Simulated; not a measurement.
**Run report: Cu₁₂CO, geometry relaxation (part 1 of 3)**

The run: geometry relaxation of Cu₁₂CO (slab, 14 atoms in the cell). Method and program: DFT PBE, scalar-relativistic, plane waves, PAW, PAW set soft_1, no spin polarisation.

The structure derives from an entry of the Crystallography Open Database. The input holds or restrains some coordinates. Forces given for the steps count only the free coordinates.

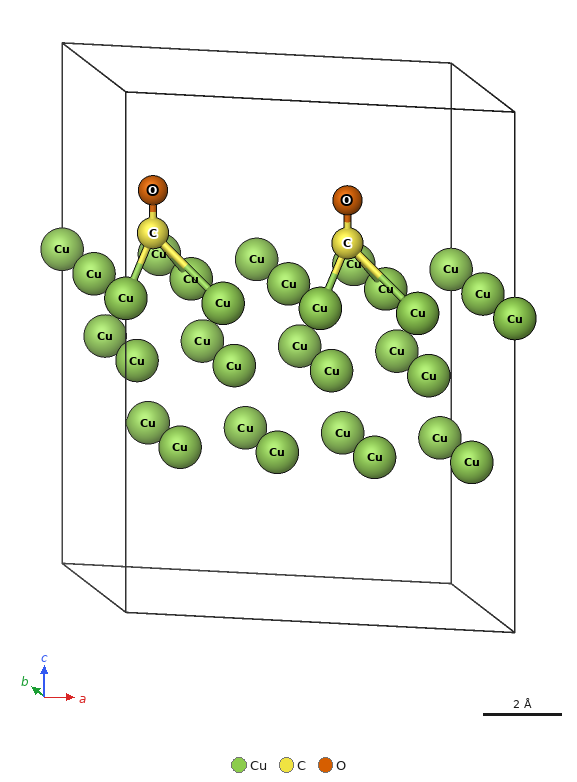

*The structure as given in the input (ball-and-stick view of the 2 × 1 repeat of the cell, with the vacuum cut short, seen slightly off an axis; bonded neighbours outside the cell are drawn too). An atom can appear more than once, as a periodic image.*

## The input
```yaml
crystal:
  lattice:
    - [5.1319544646, 0.0, 0.0]
    - [-2.5659772323, 4.4444029374, 0.0]
    - [0.0, 0.0, 20.7715701967]
  atoms:
    - { symbol: Cu, position: [0.3333333333, 0.1666666667, 0.1925709016] }
    - { symbol: Cu, position: [0.3333333333, 0.6666666667, 0.1925709016] }
    - { symbol: Cu, position: [0.8333333333, 0.1666666667, 0.1925709016] }
    - { symbol: Cu, position: [0.8333333333, 0.6666666667, 0.1925709016] }
    - { symbol: Cu, position: [0.1666666667, 0.3333333333, 0.2917779946] }
    - { symbol: Cu, position: [0.1666666667, 0.8333333333, 0.2917779946] }
    - { symbol: Cu, position: [0.6666666667, 0.3333333333, 0.2917779946] }
    - { symbol: Cu, position: [0.6666666667, 0.8333333333, 0.2917779946] }
    - { symbol: Cu, position: [0.0, 0.0, 0.3909945238] }
    - { symbol: Cu, position: [0.0, 0.5, 0.3909945238] }
    - { symbol: Cu, position: [0.5, 0.0, 0.3909945238] }
    - { symbol: Cu, position: [0.5, 0.5, 0.3909945238] }
    - { symbol: C, position: [0.1666666667, 0.0833333333, 0.4720007917] }
    - { symbol: O, position: [0.1666666667, 0.0833333333, 0.5273649259] }
basis:
  ecutwfc: 420
kpoints:
  mp_grid: { grid: [6, 6, 1] }
hamiltonian:
  xc: pbe
  pseudopotentials: { kind: paw, paw: { folder: soft_1 } }
scf:
  occupations: { method: gaussian, width: 0.1 }
output:
  forces: true
  eigenvalues: true
  write_density: true
  write_potential: true
  elf: true
  volumetric_format: npy
relax:
  adjacent_minimum: "off"
  f_tol: 0.025
  max_steps: 16
  constraints:
    - { sites: [0, 1, 2, 3, 4, 5, 6, 7, 8, 9, 10, 11] }
    - { sites: [12, 13], fix: xy }
efield:
  axis: 3
  dipole_correction: true
  ramp_width: 0.04
```

Hardware: 4 threads of Arm Neoverse N1, 98 GiB of memory available, shared host.

Command:
```bash
dft run input.yaml --threads 4 --pin off --max-ram 12288MiB --backend cpu --events-out ev --progress --plain --runs-dir out
```

## The program's output
```
Engine: dft, aarch64-unknown-linux-gnu
Pseudopotentials: kind: paw
Pseudopotential: Cu, paw, valence charge 19, recommended cutoff 420 eV (normal), [file]
Pseudopotential: C, paw, valence charge 4, recommended cutoff 420 eV (normal), [file]
Pseudopotential: O, paw, valence charge 6, recommended cutoff 420 eV (normal), [file]
Functional definition: PBE
  parameter kappa = 0.804
  parameter beta = 0.06672455060314922
  exchange = pbe_x(kappa = kappa, mu = beta*pi^2/3)
  correlation = pbe_c(beta = beta)
Crystal: 14 atoms, lattice volume = 473.768 Å³
Basis set: ecut = 420 eV, 9291 PW (Γ), exchange–correlation on 72×72×288 points (8 copies of the dense FFT grid, shifted against one another)
Bands: 143, of which v1, the nominal top of the filled ones, is band 119 counted from 1 (118 counted from 0)
Symmetry: 2 space group operations
Space group: Cm (ITA 8), of the structure as read, at distance tolerance 7.8e-5 Å
k-points: 13 of 36 (time reversal used)
Non-local potential: Cu, projectors of the file, l = 0: 3, l = 1: 2, l = 2: 3, l = 3: 1
Non-local potential: C, projectors of the file, l = 0: 2, l = 1: 2, l = 2: 1
Non-local potential: O, projectors of the file, l = 0: 2, l = 1: 2, l = 2: 1
PAW form: soft (Blöchl's): semilocal exchange-correlation on the pseudo side does not see the compensation charge
PAW one-centre angular grid: Cu, 590 points (default); XC on 64 Gauss nodes
PAW one-centre angular grid: C, 110 points (default); XC on 64 Gauss nodes
PAW one-centre angular grid: O, 110 points (default); XC on 64 Gauss nodes
Initial density: superposition of atomic densities (neutral atoms: chi_scale 0, normalization atom)
Initial wavefunctions: pseudopotential atomic-orbital guess
Functional: x = pbe(κ = 0.804, μ = 0.2195149727645171), c = pbe(β = 0.06672455060314922)
SCF iter   1: F=—  HF=-80327.482760 eV  |F-HF|=—  |Δ(HF+E_count)|=         —  Δρ=1.57e-1  dr2=7.99e1  ethr=3.10e-3  p=-0.000 e·Å  D=-3.66e-5 V/Å  ΔV_dip=0.00 eV  dr2_dipole=1.71e0  V_vac-E_F(+/−)=4.38/4.38 eV  ⟨swp⟩=7.8  Hψ=7980  notcnv=0  defer=68
efield: sawtooth ramp at fractional position 0.8400 (placed from the atoms, in the widest stretch of the axis that holds none; the zero of the levels goes with the place), width 0.0400; the density the first Hamiltonian is built on has a dipole p = -0.000 e·Å; the dipole correction subtracts the counter field D = -3.66e-5 V/Å, which shifts the + side's vacuum level by +0.00 eV against the − side's; the planar-averaged density in the ramp window peaks in size at 5.2e-5 e/Å³
preconditioner: auto → LDOS  [metal: Δε(μ)=0.039 eV  Ē_g=7.624 eV  σ=0.100 eV  W_gap=0.21  n_scr=94 (ndim 8)  ℏωp=20.3 eV  f_vac=0.607  D(μ)=6.72/eV (n_scr^D=40)  β→1.0]
SCF iter   2: F=—  HF=-80382.150319 eV  |F-HF|=—  |Δ(HF+E_count)|=    5.47e1  Δρ=2.70e-1  dr2=2.40e2  ethr=3.10e-3  p=0.253 e·Å  D=9.66e-2 V/Å  ΔV_dip=-2.01 eV  dr2_dipole=1.54e1  V_vac-E_F(+/−)=2.15/4.16 eV  ⟨swp⟩=4.0  Hψ=5596  notcnv=0  defer=212  recentre
SCF iter   3: F=—  HF=-80316.972613 eV  |F-HF|=—  |Δ(HF+E_count)|=    6.52e1  Δρ=4.81e-2  dr2=1.08e1  ethr=3.10e-3  p=0.078 e·Å  D=2.98e-2 V/Å  ΔV_dip=-0.62 eV  dr2_dipole=8.44e-1  V_vac-E_F(+/−)=4.22/4.84 eV  ⟨swp⟩=4.0  Hψ=4809  notcnv=0  defer=216
SCF iter   4: F=—  HF=-80315.972124 eV  |F-HF|=—  |Δ(HF+E_count)|=    1.00e0  Δρ=2.60e-2  dr2=2.47e0  ethr=3.10e-3  p=0.040 e·Å  D=1.51e-2 V/Å  ΔV_dip=-0.31 eV  dr2_dipole=9.02e-2  V_vac-E_F(+/−)=4.37/4.69 eV  ⟨swp⟩=2.1  Hψ=3086  notcnv=0  defer=214
SCF iter   5: F=—  HF=-80315.612664 eV  |F-HF|=—  |Δ(HF+E_count)|=   3.59e-1  Δρ=8.01e-3  dr2=2.94e-1  ethr=1.04e-3  p=0.017 e·Å  D=6.52e-3 V/Å  ΔV_dip=-0.14 eV  dr2_dipole=1.42e-2  V_vac-E_F(+/−)=4.71/4.84 eV  ⟨swp⟩=2.1  Hψ=3046  notcnv=0  defer=217
SCF iter   6: F=—  HF=-80315.599005 eV  |F-HF|=—  |Δ(HF+E_count)|=   1.37e-2  Δρ=2.67e-3  dr2=3.74e-2  ethr=1.24e-4  p=-0.012 e·Å  D=-4.65e-3 V/Å  ΔV_dip=0.10 eV  dr2_dipole=2.97e-3  V_vac-E_F(+/−)=4.91/4.81 eV  ⟨swp⟩=2.0  Hψ=2644  notcnv=0  defer=217
SCF iter   7: F=—  HF=-80315.602704 eV  |F-HF|=—  |Δ(HF+E_count)|=   3.70e-3  Δρ=1.26e-3  dr2=6.15e-3  ethr=1.57e-5  p=-0.029 e·Å  D=-1.09e-2 V/Å  ΔV_dip=0.23 eV  dr2_dipole=3.95e-4  V_vac-E_F(+/−)=5.01/4.78 eV  ⟨swp⟩=2.5  Hψ=3116  notcnv=0  defer=200
SCF iter   8: F=—  HF=-80315.604933 eV  |F-HF|=—  |Δ(HF+E_count)|=   2.23e-3  Δρ=6.87e-4  dr2=1.86e-3  ethr=2.59e-6  p=-0.034 e·Å  D=-1.31e-2 V/Å  ΔV_dip=0.27 eV  dr2_dipole=6.18e-5  V_vac-E_F(+/−)=5.04/4.77 eV  ⟨swp⟩=2.0  Hψ=2608  notcnv=0  defer=200
SCF iter   9: F=—  HF=-80315.605288 eV  |F-HF|=—  |Δ(HF+E_count)|=   3.55e-4  Δρ=4.52e-4  dr2=8.04e-4  ethr=7.81e-7  p=-0.037 e·Å  D=-1.40e-2 V/Å  ΔV_dip=0.29 eV  dr2_dipole=4.22e-5  V_vac-E_F(+/−)=5.05/4.76 eV  ⟨swp⟩=2.0  Hψ=2467  notcnv=0  defer=200
SCF iter  10: F=—  HF=-80315.605291 eV  |F-HF|=—  |Δ(HF+E_count)|=   3.40e-6  Δρ=1.78e-4  dr2=1.27e-4  ethr=3.38e-7  p=-0.037 e·Å  D=-1.41e-2 V/Å  ΔV_dip=0.29 eV  dr2_dipole=9.39e-6  V_vac-E_F(+/−)=5.05/4.75 eV  ⟨swp⟩=2.0  Hψ=2519  notcnv=0  defer=200
SCF iter  11: F=—  HF=-80315.605337 eV  |F-HF|=—  |Δ(HF+E_count)|=   4.60e-5  Δρ=5.59e-5  dr2=1.64e-5  ethr=5.35e-8  p=-0.037 e·Å  D=-1.42e-2 V/Å  ΔV_dip=0.30 eV  dr2_dipole=1.79e-6  V_vac-E_F(+/−)=5.05/4.75 eV  ⟨swp⟩=2.1  Hψ=2570  notcnv=0  defer=200
SCF iter  12: F=-80315.605371 eV  HF=-80315.605360 eV  |F-HF|=1.13e-5  |Δ(HF+E_count)|=   2.24e-5  Δρ=2.17e-5  dr2=1.97e-6  ethr=6.57e-9  p=-0.037 e·Å  D=-1.43e-2 V/Å  ΔV_dip=0.30 eV  dr2_dipole=6.59e-8  V_vac-E_F(+/−)=5.05/4.75 eV  ⟨swp⟩=21.8  Hψ=20147  notcnv=0
SCF 1 converged in 12 iterations: F = -80315.605371 eV  dr2 = 1.97e-6
  greatest PAW one-centre occupation: 1.000 electrons in one spin orbital (limit 2), on the Cu atom at site 9 (counted from 0), in its partial waves of l = 0
relax step   1: F+E_penalty+E_count = -80315.60537095 eV  Δ(F+E_penalty+E_count) = +0.000e0 eV  max|allowed force component| = 8.241e-1 eV/Å  Δτ_max = 0.0000 Å  (12 SCF iters, dr2 threshold 1.56e-5 eV, accepted)
Initial density: handed on by an earlier stage of this run
Initial wavefunctions: those handed on with the density
iter 1 solved again at ethr=6.85e-7 eV; its pass at ethr=3.10e-3 eV (dr2=1.63e-3 eV) is discarded
SCF iter   1: F=—  HF=-80315.609457 eV  |F-HF|=—  |Δ(HF+E_count)|=         —  Δρ=6.99e-4  dr2=1.55e-3  ethr=6.85e-7  p=-0.037 e·Å  D=-1.43e-2 V/Å  ΔV_dip=0.30 eV  dr2_dipole=1.88e-4  V_vac-E_F(+/−)=5.05/4.75 eV  ⟨swp⟩=3.0  Hψ=4896  notcnv=0  defer=92
efield: sawtooth ramp at fractional position 0.8400 (handed on by an earlier solve), width 0.0400; the density the first Hamiltonian is built on has a dipole p = -0.037 e·Å; the dipole correction subtracts the counter field D = -1.43e-2 V/Å, which shifts the + side's vacuum level by +0.30 eV against the − side's; the planar-averaged density in the ramp window peaks in size at 5.1e-5 e/Å³
preconditioner: auto → LDOS  [metal: Δε(μ)=0.038 eV  Ē_g=8.334 eV  σ=0.100 eV  W_gap=0.21  n_scr=94 (ndim 8)  ℏωp=20.3 eV  f_vac=0.612  D(μ)=6.04/eV (n_scr^D=28)  β→1.0]
SCF iter   2: F=—  HF=-80315.609235 eV  |F-HF|=—  |Δ(HF+E_count)|=   2.21e-4  Δρ=3.91e-4  dr2=9.36e-4  ethr=6.50e-7  p=-0.046 e·Å  D=-1.77e-2 V/Å  ΔV_dip=0.37 eV  dr2_dipole=1.44e-5  V_vac-E_F(+/−)=5.12/4.75 eV  ⟨swp⟩=3.0  Hψ=2665  notcnv=0  defer=92
SCF iter   3: F=—  HF=-80315.608996 eV  |F-HF|=—  |Δ(HF+E_count)|=   2.40e-4  Δρ=1.41e-4  dr2=6.63e-5  ethr=3.93e-7  p=-0.043 e·Å  D=-1.64e-2 V/Å  ΔV_dip=0.34 eV  dr2_dipole=6.25e-7  V_vac-E_F(+/−)=5.09/4.75 eV  ⟨swp⟩=3.0  Hψ=2645  notcnv=0  defer=92
SCF iter   4: F=-80315.608968 eV  HF=-80315.608989 eV  |F-HF|=2.17e-5  |Δ(HF+E_count)|=   6.26e-6  Δρ=8.94e-5  dr2=2.13e-5  ethr=1.78e-8  p=-0.043 e·Å  D=-1.64e-2 V/Å  ΔV_dip=0.34 eV  dr2_dipole=3.45e-7  V_vac-E_F(+/−)=5.09/4.75 eV  ⟨swp⟩=18.7  Hψ=19430  notcnv=0
SCF 2 converged in 4 iterations: F = -80315.608968 eV  dr2 = 2.13e-5
relax step   2: F+E_penalty+E_count = -80315.60896769 eV  Δ(F+E_penalty+E_count) = -3.597e-3 eV  max|allowed force component| = 9.938e-2 eV/Å  Δτ_max = 0.0110 Å  (4 SCF iters, dr2 threshold 4.24e-5 eV, accepted)
SCF iter   1: F=—  HF=-80315.609192 eV  |F-HF|=—  |Δ(HF+E_count)|=         —  Δρ=3.07e-4  dr2=1.85e-4  ethr=1.27e-6  p=-0.043 e·Å  D=-1.64e-2 V/Å  ΔV_dip=0.34 eV  dr2_dipole=3.68e-7  V_vac-E_F(+/−)=5.09/4.75 eV  ⟨swp⟩=3.0  Hψ=3194  notcnv=0  defer=37
efield: sawtooth ramp at fractional position 0.8400 (handed on by an earlier solve), width 0.0400; the density the first Hamiltonian is built on has a dipole p = -0.043 e·Å; the dipole correction subtracts the counter field D = -1.64e-2 V/Å, which shifts the + side's vacuum level by +0.34 eV against the − side's; the planar-averaged density in the ramp window peaks in size at 5.1e-5 e/Å³
preconditioner: auto → LDOS  [metal: Δε(μ)=0.038 eV  Ē_g=8.340 eV  σ=0.100 eV  W_gap=0.21  n_scr=94 (ndim 8)  ℏωp=20.3 eV  f_vac=0.612  D(μ)=6.05/eV (n_scr^D=28)  β→1.0]
SCF iter   2: F=—  HF=-80315.609215 eV  |F-HF|=—  |Δ(HF+E_count)|=   2.25e-5  Δρ=3.14e-4  dr2=3.46e-4  ethr=7.77e-8  p=-0.044 e·Å  D=-1.68e-2 V/Å  ΔV_dip=0.35 eV  dr2_dipole=1.61e-6  V_vac-E_F(+/−)=5.10/4.75 eV  ⟨swp⟩=3.0  Hψ=3604  notcnv=0  defer=44
SCF iter   3: F=—  HF=-80315.609178 eV  |F-HF|=—  |Δ(HF+E_count)|=   3.68e-5  Δρ=2.66e-4  dr2=1.85e-4  ethr=7.77e-8  p=-0.044 e·Å  D=-1.67e-2 V/Å  ΔV_dip=0.35 eV  dr2_dipole=2.82e-7  V_vac-E_F(+/−)=5.09/4.75 eV  ⟨swp⟩=2.4  Hψ=3212  notcnv=0  defer=44
SCF iter   4: F=—  HF=-80315.609138 eV  |F-HF|=—  |Δ(HF+E_count)|=   4.05e-5  Δρ=5.20e-5  dr2=8.91e-6  ethr=7.77e-8  p=-0.043 e·Å  D=-1.66e-2 V/Å  ΔV_dip=0.34 eV  dr2_dipole=3.83e-8  V_vac-E_F(+/−)=5.09/4.75 eV  ⟨swp⟩=2.0  Hψ=2387  notcnv=0  defer=44
SCF iter   5: F=—  HF=-80315.609179 eV  |F-HF|=—  |Δ(HF+E_count)|=   4.14e-5  Δρ=1.84e-5  dr2=8.67e-7  ethr=3.74e-9  p=-0.043 e·Å  D=-1.66e-2 V/Å  ΔV_dip=0.34 eV  dr2_dipole=6.16e-9  V_vac-E_F(+/−)=5.09/4.75 eV  ⟨swp⟩=2.2  Hψ=2593  notcnv=0  defer=44
SCF iter   6: F=-80315.609179 eV  HF=-80315.609179 eV  |F-HF|=9.83e-8  |Δ(HF+E_count)|=   1.20e-7  Δρ=5.51e-6  dr2=9.65e-8  ethr=4.20e-11  p=-0.043 e·Å  D=-1.66e-2 V/Å  ΔV_dip=0.34 eV  dr2_dipole=1.42e-9  V_vac-E_F(+/−)=5.09/4.75 eV  ⟨swp⟩=13.9  Hψ=15255  notcnv=0
SCF 3 converged in 6 iterations: F = -80315.609179 eV  dr2 = 9.65e-8
relax step   3: F+E_penalty+E_count = -80315.60917921 eV  Δ(F+E_penalty+E_count) = -2.115e-4 eV  max|allowed force component| = 4.445e-2 eV/Å  Δτ_max = 0.0041 Å  (6 SCF iters, accepted)
```

Run time: the PBE relaxation behind this (14 atoms in its input) took 3.7 min (wall time) on 4 threads of Arm Neoverse N1. The machine was shared with other jobs. The program was a development build.
